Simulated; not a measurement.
# FePt3: single-point calculation

The run: single-point calculation of FePt3 (Pm-3m, 4 atoms in the cell). Method and program: DFT PBEsol, spin-orbit coupling, plane waves, PAW.

The structure derives from an entry of the Crystallography Open Database. It belongs to a series of runs on one base structure; here: spin-orbit coupling, moments along [1, 1, 1]. Figures and captions count atoms from 1; the log counts them from 0 in places.

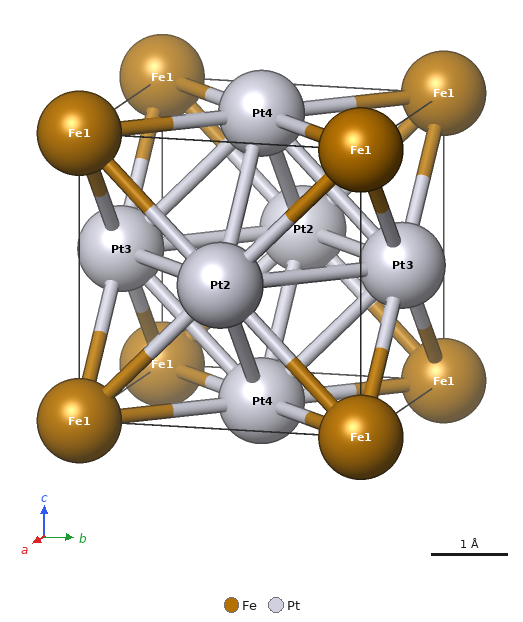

**Figure 1.** The structure (ball-and-stick view of the cell of the calculation, seen slightly off an axis; atoms are numbered from 1 in the order of the input). Near neighbours in the crystal (not all of them lie inside the picture): Fe has 12 Pt at 2.73 Å; Pt has 4 Fe at 2.73 Å and 8 Pt at 2.73 Å.

### Input
```yaml
crystal:
  lattice:
    - [3.8639991841, 0.0, 0.0]
    - [0.0, 3.8639991841, 0.0]
    - [0.0, 0.0, 3.8639991841]
  atoms:
    - { symbol: Fe, position: [0.0, 0.0, 0.0], spin: 3.58, spin_axis: [1.0, 1.0, 1.0] }
    - { symbol: Pt, position: [0.0, 0.5, 0.5] }
    - { symbol: Pt, position: [0.5, 0.0, 0.5] }
    - { symbol: Pt, position: [0.5, 0.5, 0.0] }
basis:
  ecutwfc: 420
  ecutrho_ratio: 4
kpoints:
  mp_grid: { grid: [10, 10, 10] }
hamiltonian:
  xc: pbesol
scf:
  occupations: { method: gaussian, width: 0.05 }
  lower_state_search: "off"
  convergence: { dr2_threshold: 1.0e-09 }
output:
  forces: true
  stress: true
  eigenvalues: true
  populations: true
magnetization:
  noncollinear: true
  spin_orbit: true
checkpoint:
  read: start.run
  write: ck
  compress: false
  write_wavefunctions: false
  write_every: 100000
```

Machine: 4 threads of Intel Xeon @ 2.50GHz (Skylake/Cascade Lake), 189 GiB of memory available, shared host.

Command:
```bash
dft run input.yaml --threads 4 --pin off --max-ram 9216MiB --backend cpu --events-out ev --progress --plain --runs-dir out
```

### The program's output
```
Warning: output.stress: scf.convergence.dr2_threshold = 1e-9 eV is looser than the 4e-10 eV advised for a printed stress (1e-10 eV for each atom of the cell: 4). What an SCF threshold leaves in a stress goes as its square root, and in the free energy as the threshold itself, and one threshold admits the most on a small cell: of the crystals measured, under no hybrid functional and no lock of the moments, on runs that ended without the residual-converged pass, on stresses that held no estimate of that error, the worst erred by over 100 MPa in a component at 1e-7 eV an atom and by under 5 at 1e-10. Set scf.convergence.dr2_threshold to 4e-10 eV or tighter. The threshold is an SCF's pass mark: one that does not reach it within its budget of iterations ends unconverged, or closes short of it on a stop that the run arms, and scf.convergence.dr2_threshold's page says what that costs each kind of run
Warning: checkpoint.read: spin treatment differs: saved collinear, current noncollinear; the saved charge density seeds this run and the saved magnetisation is carried along the axis that this deck's starting moments share; the saved density holds an absolute magnetisation of 4.4e0 μB; saved orbitals and DFT+U occupations are not carried; the saved PAW projector densities are carried along that axis
Engine: dft, x86_64-unknown-linux-gnu
Pseudopotentials: kind: paw_fr
Pseudopotential: Fe, paw_fr, valence charge 16, recommended cutoff 420 eV (normal), Fe.paw#standard-fr
Pseudopotential: Pt, paw_fr, valence charge 18, recommended cutoff 420 eV (normal), Pt.paw#standard-fr
Functional definition: PBEsol
  exchange = pbesol_x
  correlation = pbesol_c
Crystal: 4 atoms, lattice volume = 57.691 Å³
Basis set: ecut = 420 eV, 1141 PW (Γ), exchange–correlation on 54×54×54 points (8 copies of the dense FFT grid, shifted against one another)
Bands: 84, of which v1, the nominal top of the filled ones, is band 70 counted from 1 (69 counted from 0)
Symmetry: 6 space group operations + 6 with time reversal
Magnetic group: BNS 166.101 (UNI 1331), of the structure as read, at distance tolerance 3.9e-5 Å
k-points: 116 of 1000 (time reversal used)
Projection manifold: j_resolved (fully-relativistic pseudo-atomic orbitals)
Non-local potential: Fe, projectors of the file, l = 0: 3, l = 1: 4, l = 2: 6, l = 3: 2
Non-local potential: Pt, projectors of the file, l = 0: 3, l = 1: 4, l = 2: 4, l = 3: 2
PAW form: soft (Blöchl's): semilocal exchange-correlation on the pseudo side does not see the compensation charge
PAW frozen core: Fe, regenerated for the run's functional, and the local potential with it (the file was generated under x = pbe(κ = 0.804, μ = 0.2195149727645171), c = pbe(β = 0.06672455060314922))
PAW frozen core: Pt, regenerated for the run's functional, and the local potential with it (the file was generated under x = pbe(κ = 0.804, μ = 0.2195149727645171), c = pbe(β = 0.06672455060314922))
PAW one-centre angular grid: Fe, 590 points (default); XC on 64 Gauss nodes
PAW one-centre angular grid: Pt, 590 points (default); XC on 64 Gauss nodes
Initial density: read from a saved state, or passed on in memory by an earlier SCF of this step, an earlier step, the calling program or the single point that the run made first
Starting moments: Σ|m| = 3.58 μB on 1 of 4 sites; this step starts from the density that it was given
Initial wavefunctions: pseudopotential atomic-orbital guess
Functional: x = pbesol(κ = 0.804, μ = 0.12345679012345678), c = pbesol(β = 0.046)
iter 1 solved again at ethr=9.75e-5 eV; its pass at ethr=3.10e-3 eV (dr2=6.82e-2 eV) is discarded
SCF iter   1: F=—  HF=-41703.073166 eV  |F-HF|=—  |Δ(HF+E_count)|=         —  Δρ=1.03e-2  dr2=7.14e-2  dr2_m=1.29e-2  ethr=9.75e-5  |M|=4.18e0 ∫|m|=4.32e0 μB  |m|>n=0.0e0 m-floor=0.0e0 τ_xc=5.6e-15 mc-row=0.0e0  β_m=0.30  ⟨swp⟩=2.2  Hψ=51512  notcnv=0
preconditioner: auto → Kerker (q_TF=auto, 2.818 Å⁻¹)  [metal: Δε(μ)=0.005 eV  Ē_g=7.248 eV  σ=0.050 eV  W_gap=0.05  n_scr=26 (ndim 8)  ℏωp=30.1 eV  f_vac=0.000  D(μ)=4.67/eV (n_scr^D=56)]
spin=Noncollinear: Kerker preconditioning applied to the charge; magnetization (m_x, m_y, m_z) channels mix plain (no charge-response kernel on spin).
SCF iter   2: F=—  HF=-41703.056074 eV  |F-HF|=—  |Δ(HF+E_count)|=   1.71e-2  Δρ=7.78e-3  dr2=3.06e-2  dr2_m=1.59e-3  ethr=9.75e-5  |M|=4.27e0 ∫|m|=4.41e0 μB  |m|>n=0.0e0 m-floor=0.0e0 τ_xc=5.6e-4 mc-row=0.0e0  β_m=0.37  ⟨swp⟩=2.0  Hψ=12809  notcnv=0
SCF iter   3: F=—  HF=-41703.058139 eV  |F-HF|=—  |Δ(HF+E_count)|=   2.07e-3  Δρ=2.25e-2  dr2=3.74e-1  dr2_m=3.98e-2  ethr=4.38e-5  |M|=4.09e0 ∫|m|=4.23e0 μB  |m|>n=0.0e0 m-floor=0.0e0 τ_xc=1.1e-3 mc-row=0.0e0  β_m=0.11  ⟨swp⟩=2.0  Hψ=17868  notcnv=0  recentre
SCF iter   4: F=—  HF=-41703.045432 eV  |F-HF|=—  |Δ(HF+E_count)|=   1.27e-2  Δρ=2.82e-3  dr2=3.27e-3  dr2_m=1.93e-4  ethr=4.38e-5  |M|=4.23e0 ∫|m|=4.37e0 μB  |m|>n=0.0e0 m-floor=0.0e0 τ_xc=1.0e-3 mc-row=0.0e0  β_m=0.36  ⟨swp⟩=2.0  Hψ=14236  notcnv=0  defer=443
SCF iter   5: F=—  HF=-41703.038597 eV  |F-HF|=—  |Δ(HF+E_count)|=   6.84e-3  Δρ=1.01e-3  dr2=7.17e-4  dr2_m=3.08e-4  ethr=4.67e-6  |M|=4.23e0 ∫|m|=4.37e0 μB  |m|>n=0.0e0 m-floor=0.0e0 τ_xc=2.2e-3 mc-row=0.0e0  β_m=0.47  ⟨swp⟩=2.0  Hψ=18794  notcnv=0  defer=573
SCF iter   6: F=—  HF=-41703.038685 eV  |F-HF|=—  |Δ(HF+E_count)|=   8.87e-5  Δρ=1.88e-3  dr2=2.62e-3  dr2_m=4.54e-4  ethr=1.02e-6  |M|=4.23e0 ∫|m|=4.38e0 μB  |m|>n=0.0e0 m-floor=0.0e0 τ_xc=2.3e-3 mc-row=0.0e0  β_m=0.73  ⟨swp⟩=1.1  Hψ=9131  notcnv=0  defer=573  recentre
SCF iter   7: F=—  HF=-41703.038596 eV  |F-HF|=—  |Δ(HF+E_count)|=   8.93e-5  Δρ=3.16e-4  dr2=6.15e-5  dr2_m=6.87e-6  ethr=1.02e-6  |M|=4.22e0 ∫|m|=4.36e0 μB  |m|>n=0.0e0 m-floor=0.0e0 τ_xc=2.4e-3 mc-row=0.0e0  β_m=0.87  ⟨swp⟩=2.0  Hψ=10611  notcnv=0  defer=573
SCF iter   8: F=—  HF=-41703.038594 eV  |F-HF|=—  |Δ(HF+E_count)|=   1.95e-6  Δρ=1.86e-4  dr2=2.20e-5  dr2_m=1.79e-6  ethr=8.78e-8  |M|=4.22e0 ∫|m|=4.36e0 μB  |m|>n=0.0e0 m-floor=0.0e0 τ_xc=2.4e-3 mc-row=0.0e0  β_m=0.93  ⟨swp⟩=1.0  Hψ=9103  notcnv=0  defer=573
SCF iter   9: F=—  HF=-41703.038595 eV  |F-HF|=—  |Δ(HF+E_count)|=   6.18e-7  Δρ=1.37e-5  dr2=1.37e-7  dr2_m=3.69e-8  ethr=3.14e-8  |M|=4.22e0 ∫|m|=4.37e0 μB  |m|>n=0.0e0 m-floor=0.0e0 τ_xc=2.4e-3 mc-row=0.0e0  β_m=0.97  ⟨swp⟩=1.1  Hψ=9111  notcnv=0  defer=573
SCF iter  10: F=—  HF=-41703.038593 eV  |F-HF|=—  |Δ(HF+E_count)|=   1.59e-6  Δρ=7.31e-6  dr2=3.22e-8  dr2_m=2.60e-9  ethr=1.95e-10  |M|=4.22e0 ∫|m|=4.37e0 μB  |m|>n=0.0e0 m-floor=0.0e0 τ_xc=2.4e-3 mc-row=0.0e0  β_m=0.98  ⟨swp⟩=1.2  Hψ=9228  notcnv=0  defer=573
SCF iter  11: F=-41703.038593 eV  HF=-41703.038593 eV  |F-HF|=4.58e-10  |Δ(HF+E_count)|=   1.60e-9  Δρ=1.02e-6  dr2=5.53e-10  dr2_m=6.95e-11  ethr=1.43e-12  |M|=4.22e0 ∫|m|=4.37e0 μB  |m|>n=0.0e0 m-floor=0.0e0 τ_xc=2.4e-3 mc-row=0.0e0  ⟨swp⟩=6.5  Hψ=38995  notcnv=0
SCF 1 converged in 11 iterations: F = -41703.038593 eV  dr2 = 5.53e-10
  greatest PAW one-centre occupation: 1.000 electrons in one spin orbital (limit 2), on the Fe atom at site 0 (counted from 0), in its partial waves of l = 1
```

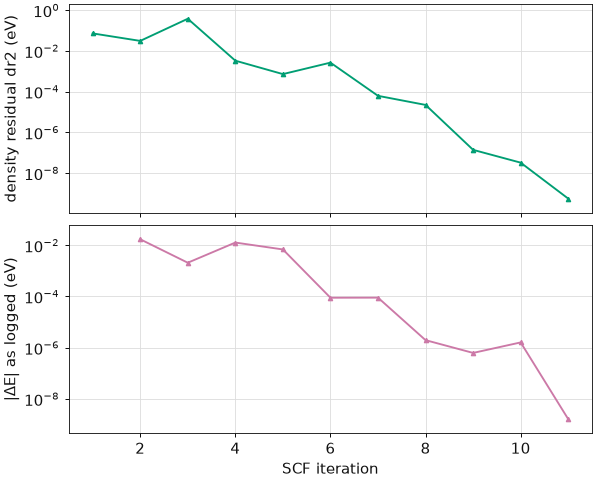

**Figure 2.** Convergence of the self-consistent field: density residual dr2 and size of the energy change against the SCF iteration. The residual falls unevenly and jumps up by a factor of two or more 2 times on the way down.

```
SCF converged after 11 iterations
Magnetization: |M| = 4.2227 μB,  M = (+2.4380, +2.4380, +2.4380) μB
Absolute magnetization: 4.3660 μB (∫|m|, with the PAW one-centre terms)
  site 0: m = (+1.8616, +1.8616, +1.8616) μB, |m| = 3.2244 μB  (R = 1.13 Å)
  site 1: m = (+0.1980, +0.1993, +0.1993) μB, |m| = 0.3445 μB  (R = 1.13 Å)
  site 2: m = (+0.1993, +0.1980, +0.1993) μB, |m| = 0.3445 μB  (R = 1.13 Å)
  site 3: m = (+0.1993, +0.1993, +0.1980) μB, |m| = 0.3445 μB  (R = 1.13 Å)
Free energy (F): -41703.038593 eV
Harris-Foulkes:  -41703.038593 eV  (|F-HF|=4.58e-10)
Internal energy: -41703.033073 eV  (E = F + TS)
E sigma→0 (E₀):  -41703.035833 eV
Entropy (-TS):   -0.005520 eV (-1.380 meV/atom)
Fermi energy:    22.208577 eV
--- Per-component energies (eV) ---
  E_band       = -650.426656
  E_kinetic    = 2258.146136
  E_local      = -6552.288951  (includes V_loc(G=0)·N_el)
  E_nonlocal   = 796.829598
  E_hartree    = 2531.765051
  E_xc         = -898.166331
  E_vxc        = -1058.815993  (∫ρ·V_xc dr)
  E_paw        = -29362.582121  (= ΣΔE_a)
  E_vpaw       = -1157.827928  (= ΣTr[D̂ρ^β])
  E_aug_tail   = 0.001323  (compensation charges beyond the density's cutoff)
  E_ewald      = -10477.794624
  E_core_change = 1.056846  (= ΣΔE_core)
  E_smearing   = -0.005520  (= −TS)
  E_closure    = -0.000000  (closes the sum)
  Σ components = -41703.038593   (vs F -41703.038593, Δ=0.00e0)
--- Forces (eV/Å), atoms counted from 1 ---
  atom   1  Fe     0.00000000     0.00000000     0.00000000
  atom   2  Pt    -0.00000000     0.00000000     0.00000000
  atom   3  Pt     0.00000000    -0.00000000     0.00000000
  atom   4  Pt     0.00000000     0.00000000     0.00000000
  max |Σ_I F_I| component: 4.05e-18 eV/Å
--- Stress (GPa, compression-positive) ---
       -1.465442      -0.006597      -0.006597
       -0.006597      -1.465442      -0.006597
       -0.006597      -0.006597      -1.465442
  P = ⅓ Tr σ = -1.4654 GPa (-14.654 kbar)
--- Band table (eV; the first three rows and the last of 116) ---
  k-point 0: bands = ["-76.4965", "-76.4548", "-76.4548", "-76.2917", "-76.2499", "-76.2499", "-67.0838", "-63.4418", "-41.8083", "-41.8083", "-41.7324", "-41.7324", "-41.6858", "-41.6098", "-33.9025", "-33.4210", "-32.7466", "-30.0460", "-29.5753", "-29.1942", "-27.0229", "-26.9752", "-26.8514", "-26.8151", "-26.7976", "-26.7676", "-26.6297", "-26.6056", "-26.5800", "-26.5220", "-26.4407", "-26.3595", "11.8626", "11.9840", "14.5994", "14.7906", "15.2310", "15.2329", "15.4188", "15.4311", "15.4622", "15.6810", "15.7249", "15.8123", "15.8328", "15.8646", "18.0170", "18.1545", "18.2760", "18.8235", "19.1318", "19.3834", "19.8759", "19.8944", "20.9605", "20.9706", "21.1258", "21.2584", "21.2586", "21.3026", "21.3103", "22.1298", "22.2840", "22.3636", "22.4461", "22.6387", "22.7467", "23.0218", "23.0292", "23.2155", "23.2530", "23.2990", "23.3460", "23.3512", "23.3774", "23.4773", "23.5212", "23.5264", "23.9377", "23.9955", "30.5425", "30.5426", "30.9461", "30.9461"]
  k-point 1: bands = ["-76.4956", "-76.4557", "-76.4548", "-76.2908", "-76.2508", "-76.2499", "-67.0838", "-63.4418", "-41.8083", "-41.8057", "-41.7324", "-41.7298", "-41.6885", "-41.6125", "-33.9025", "-33.4210", "-32.7465", "-30.0459", "-29.5752", "-29.1939", "-27.0162", "-26.9694", "-26.8481", "-26.8108", "-26.7955", "-26.7643", "-26.6295", "-26.6131", "-26.5813", "-26.5290", "-26.4483", "-26.3670", "11.9952", "12.1166", "14.6858", "14.8770", "15.2746", "15.3276", "15.4805", "15.5020", "15.5298", "15.7385", "15.7950", "15.8771", "15.9055", "15.9362", "18.0117", "18.1688", "18.2956", "18.8089", "19.1236", "19.3758", "19.8291", "19.8941", "20.7228", "20.7515", "21.0162", "21.1038", "21.1690", "21.2144", "21.2400", "21.7348", "21.8265", "21.9638", "22.1458", "22.1811", "22.3557", "22.5384", "22.7776", "23.0287", "23.0619", "23.1051", "23.1846", "23.2363", "23.3201", "23.4443", "24.1793", "24.3262", "24.6684", "24.8233", "30.4769", "30.5950", "30.8429", "31.0901"]
  k-point 2: bands = ["-76.4930", "-76.4583", "-76.4548", "-76.2882", "-76.2534", "-76.2498", "-67.0838", "-63.4418", "-41.8083", "-41.7981", "-41.7325", "-41.7223", "-41.6962", "-41.6202", "-33.9026", "-33.4210", "-32.7465", "-30.0457", "-29.5748", "-29.1934", "-26.9998", "-26.9515", "-26.8392", "-26.8009", "-26.7874", "-26.7532", "-26.6369", "-26.6275", "-26.5855", "-26.5474", "-26.4704", "-26.3869", "12.3828", "12.5040", "14.9251", "15.1183", "15.3839", "15.5771", "15.6563", "15.6981", "15.7348", "15.8760", "15.9635", "16.0900", "16.1311", "16.1916", "17.8868", "18.2697", "18.3863", "18.7324", "19.1047", "19.3558", "19.6729", "19.8661", "19.9696", "20.0469", "20.7265", "20.7405", "20.7731", "20.8539", "20.9808", "20.9991", "21.1131", "21.4978", "21.5448", "21.6923", "21.8204", "21.9561", "21.9889", "22.5690", "22.7478", "22.8529", "22.9129", "23.0381", "23.0720", "23.4349", "25.3975", "25.5771", "25.9569", "26.1298", "30.1378", "30.3012", "30.5793", "30.7892"]
  k-point 115: bands = ["-76.4686", "-76.4686", "-76.4686", "-76.2637", "-76.2637", "-76.2637", "-67.0838", "-63.4418", "-41.7704", "-41.7696", "-41.7678", "-41.6948", "-41.6930", "-41.6922", "-33.9048", "-33.4228", "-32.7471", "-30.0488", "-29.5772", "-29.1950", "-27.0000", "-26.9652", "-26.8852", "-26.8718", "-26.7695", "-26.7044", "-26.6745", "-26.6537", "-26.5534", "-26.4737", "-26.4700", "-26.3937", "14.7827", "14.8044", "14.8090", "14.8289", "15.0719", "15.0883", "15.0915", "15.1014", "17.4873", "17.5350", "17.5688", "17.6188", "18.0873", "18.1963", "18.2302", "18.4306", "18.4428", "18.5151", "18.5475", "19.0132", "19.1083", "19.1540", "19.9270", "19.9274", "20.7862", "20.8790", "20.9219", "20.9422", "20.9672", "21.0226", "21.1199", "21.1690", "21.1703", "21.3708", "21.3859", "21.7414", "21.7948", "21.8912", "21.9639", "22.3273", "22.4364", "22.5502", "22.6180", "22.8976", "23.0557", "23.1841", "23.2380", "23.2408", "27.2159", "27.3389", "27.5495", "27.8499"]
--- Löwdin populations: 4 sites ---
  site symbol       q [e]
     0     Fe     15.4486
     1     Pt     17.9314
     2     Pt     17.9314
     3     Pt     17.9314
  spilling = 0.010819 (of n_electrons = 70.000000)
```

### File populations.tsv
```
# site	symbol	l	j	q
# orbitals = lowdin
# n_electrons = 70.000000
# spilling = 0.010819
0	Fe	0_3S	0.5	1.991415
0	Fe	0_4S	0.5	0.864394
0	Fe	1_3P	0.5	1.999688
0	Fe	1_3P	1.5	3.999095
0	Fe	2_3D	1.5	2.665116
0	Fe	2_3D	2.5	3.928932
1	Pt	0_5S	0.5	1.983060
1	Pt	0_6S	0.5	1.032617
1	Pt	1_5P	0.5	1.999290
1	Pt	1_5P	1.5	3.997570
1	Pt	2_5D	1.5	3.719176
1	Pt	2_5D	2.5	5.199637
2	Pt	0_5S	0.5	1.983060
2	Pt	0_6S	0.5	1.032617
2	Pt	1_5P	0.5	1.999290
2	Pt	1_5P	1.5	3.997570
2	Pt	2_5D	1.5	3.719176
2	Pt	2_5D	2.5	5.199637
3	Pt	0_5S	0.5	1.983060
3	Pt	0_6S	0.5	1.032617
3	Pt	1_5P	0.5	1.999290
3	Pt	1_5P	1.5	3.997570
3	Pt	2_5D	1.5	3.719176
3	Pt	2_5D	2.5	5.199637
```

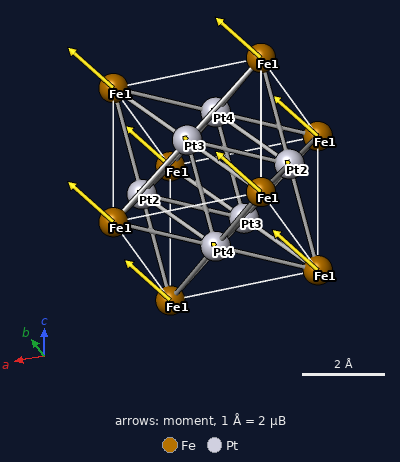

**Figure 3.** Magnetic moments of the sites as yellow arrows (ball-and-stick view of the cell of the calculation, seen at an oblique angle; atoms are numbered from 1 in the order of the input); small moments hardly show. Site moments: Fe1 (3.05 μB); all 3 Pt atoms (0.31 μB). They are counted near the atoms and needn't add up to the moment of the cell.

### Results in brief

| quantity | value |
| --- | --- |
| outcome | converged |
| space group (tolerance 0.01 Å) | Pm-3m (221) |
| electrons treated | 70 |
| free energy | −41703.0386 eV |
| Fermi energy | 22.209 eV |
| gap on the k-point mesh | none (metallic) |
| net moment of the cell | 4.22 μB |
| integrated absolute moment | 4.37 μB |
| pressure | −1.47 GPa |
| largest force (length of the vector) | under 0.001 eV/Å |
| wall time | 83 s (CPU time 5.1 min) |
| peak memory | 1.3 GiB |

The program warns: the SCF threshold is looser than advised for the printed stress.
